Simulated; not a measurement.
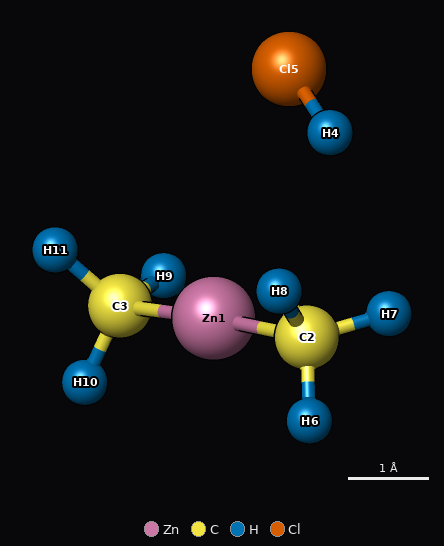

The input geometry (ball-and-stick view, seen at a tilt; atoms are numbered from 1 in the order of the input). Sticks mark near contacts.

# Single-point calculation of C2H7ClZn

The run: single-point calculation of C2H7ClZn. Method and program: RKS PBE0-D4/def2-TZVPP.

The geometry is the reactant side of a reaction. The reaction was set up to form Zn1–Cl5 and C2–H4 and to break Zn1–C2 and H4–Cl5 (atoms counted from 1 in the order of the input); sticks are drawn by distance alone. The geometry comes from this level: PBE0-D4/def2-TZVP.

**The input**
```yaml
crystal:
  periodic: [false, false, false]
  atoms:
    - {symbol: Zn, position_ang: [0.230433, -0.358888, -0.316724]}
    - {symbol: C, position_ang: [1.524390, 0.949024, 0.336225]}
    - {symbol: C, position_ang: [-0.994945, -1.695828, -1.007222]}
    - {symbol: H, position_ang: [-0.595389, 1.883994, 1.519892]}
    - {symbol: Cl, position_ang: [-1.808714, 1.468716, 1.499602]}
    - {symbol: H, position_ang: [2.525978, 0.743839, -0.050999]}
    - {symbol: H, position_ang: [1.263891, 1.965176, 0.021982]}
    - {symbol: H, position_ang: [1.596478, 0.934040, 1.428820]}
    - {symbol: H, position_ang: [-1.778848, -1.227242, -1.608234]}
    - {symbol: H, position_ang: [-0.482486, -2.429336, -1.634839]}
    - {symbol: H, position_ang: [-1.480688, -2.233393, -0.188502]}
basis:
  gaussian: {orbitals: def2-TZVPP}
hamiltonian: {xc: pbe0, dispersion: d4}
output: {orbitals: {seedname: orbitals}}
```

Machine: 8 threads of Arm Neoverse V1, 23 GiB of memory available, shared host.

Run as:
```bash
dft run in.yaml --threads 8 --pin off --events-out ev --progress --plain --max-ram 19148MiB
```

**The program's output**
```
Functional definition: PBE0
  name "PBE0"
  cite "Adamo & Barone, J. Chem. Phys. 110, 6158 (1999) doi:10.1063/1.478522"
  cite "Perdew, Burke & Ernzerhof, Phys. Rev. Lett. 77, 3865 (1996) doi:10.1103/PhysRevLett.77.3865"
  parent pbe
  parameter a = 0.25
  parameter kappa = 0.804
  parameter beta = 0.06672455060314922
  exchange = (1 - a)*pbe_x(kappa = kappa, mu = beta*pi^2/3) + a*exact_x
  correlation = pbe_c(beta = beta)
1682 factors; their error is unknown
mean field evaluation 1: about -63105.5597 eV, gradient 8.0e1 eV
mean field evaluation 2: about -63097.6823 eV, gradient 1.1e2 eV
mean field evaluation 4: about -63118.2282 eV, gradient 5.1e0 eV
mean field evaluation 8: about -63118.2720 eV, gradient 4.0e-2 eV
mean field evaluation 16: about -63118.3802 eV, gradient 3.7e-5 eV
mean field -63118.38020887 eV, -2319.5576895012 hartree, gradient 3.7e-5 eV, S^2 0.000000; 0 other end points of the search recorded, 0 dependent functions left out
reference -63118.38024464 eV, -2319.5576908157 hartree; 33, 33 occupied and 233, 233 virtual orbitals, 1682 factors
Total energy: -63118.53459296 eV, -2319.5633630117 hartree
```

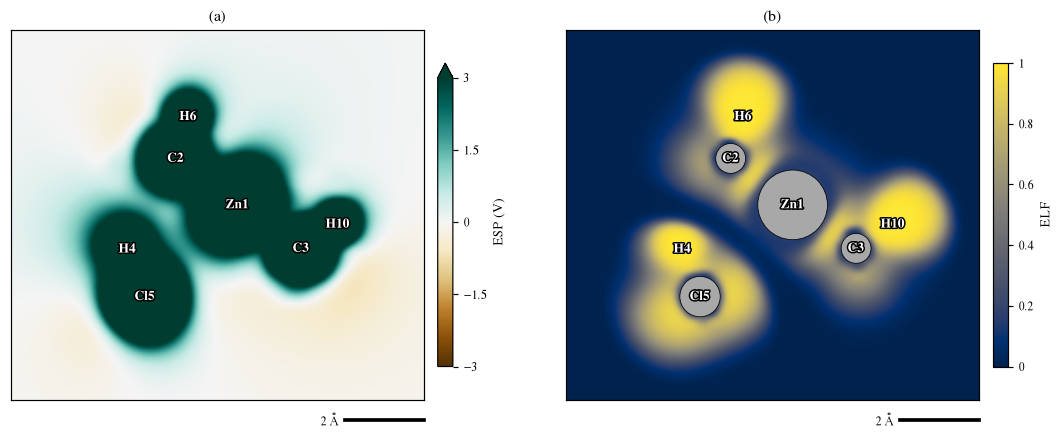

(a) electrostatic potential; (b) electron localisation function on the plane of atoms Zn1, C2 and H6. Grey discs, where drawn, cover atomic cores. Atoms in the plane: Zn, C, H and Cl. Zn1···Cl5 (3.29 Å): the ELF is only about 0.05 between them. C–Zn (1.94 Å): the ELF peaks at about 0.90 in the valence shell of C, 0.7 Å from its nucleus, and is about 0.45 at the midpoint. C–H (1.09 Å): the ELF climbs to about 1 towards the hydrogen, as it does in any bond to H (a covalent bond by its length). Cl–H (1.28 Å): the ELF climbs to about 1 towards the hydrogen.

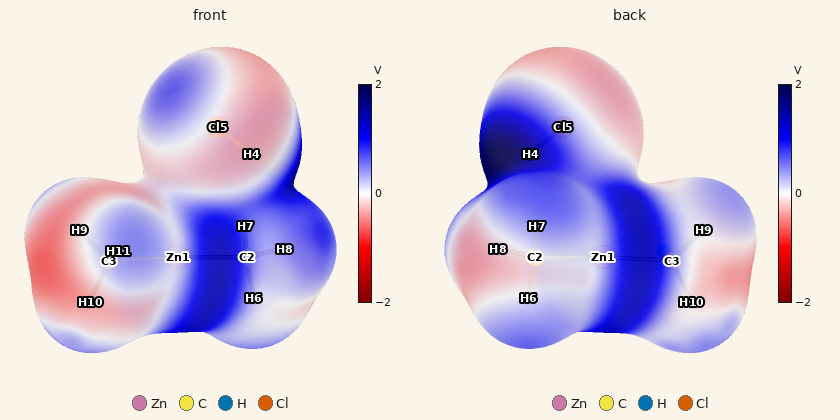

The electrostatic potential painted on the density surface at 0.002 e/bohr³, seen at a tilt and from behind; red is negative and blue positive.

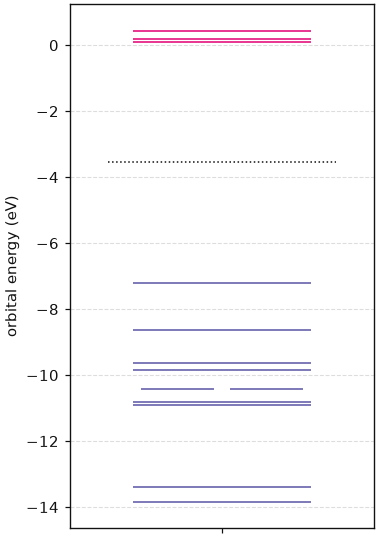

Orbital energies near the frontier; the dotted line parts filled from empty levels, and levels within 0.02 eV of each other stand side by side. Highest filled −7.20 eV, lowest empty 0.10 eV, 7.30 eV apart.

**Results in brief**

| quantity | value |
| --- | --- |
| outcome | converged |
| total energy | −63118.5346 eV |
| mean-field energy | −63118.3802 eV |
| dispersion energy | −0.1543 eV |
| SCF solution under orbital rotations | stable |
| HOMO | −7.20 eV |
| LUMO | 0.10 eV |
| wall time | 2.4 s (CPU time 17 s) |
| peak memory | 0.81 GiB |
